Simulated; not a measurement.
# ZrS₂: X-ray emission and the states behind it

ZrS₂ (space group P3̄m1, No. 164); a = 3.630 Å and c = 5.850 Å. Computed with PBEsol (a plane-wave cutoff of 420 eV and 12 × 12 × 6 k-points); the density of states was taken on 12 × 12 × 8 k-points. Each emission line was made from the density of states around the emitting atom, broadened by 0.5 eV (Gaussian, full width), by the core hole's lifetime and by 0.03 eV more for each eV of depth, for the lifetime of the hole that is left in the band, without transition matrix elements; energies count from the valence-band top, not from the core level.

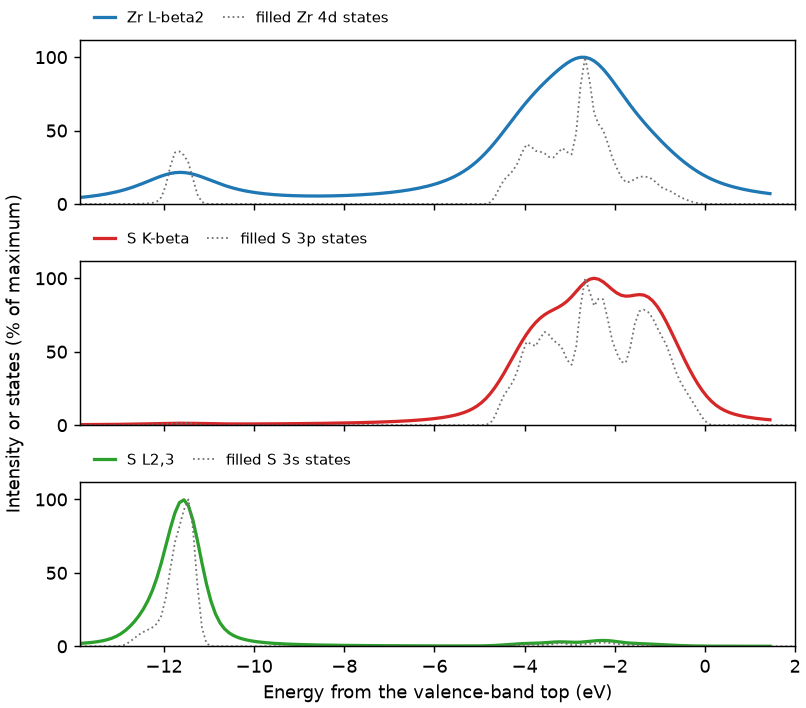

Maxima of at least 15 % of a line's height: Zr L-beta2 at −11.6 eV (22 %) and −2.7 eV (100 %); S K-beta at −2.5 eV (100 %) and −1.4 eV (89 %); S L2,3 at −11.6 eV. Each line shows only some of the states around its own atom: Zr L-beta2 the d states of Zr; S K-beta the p states of S; S L2,3 the s and d states of S (this run's projection holds S 3s alone).

Run time: 4.2 s on 4 threads of Arm Neoverse V2, shared host (SCF, fields at the nuclei and DOS, PBEsol, ZrS2, 3 atoms, k-mesh 12×12×6, cutoff 420 eV, dense mesh 12×12×8).
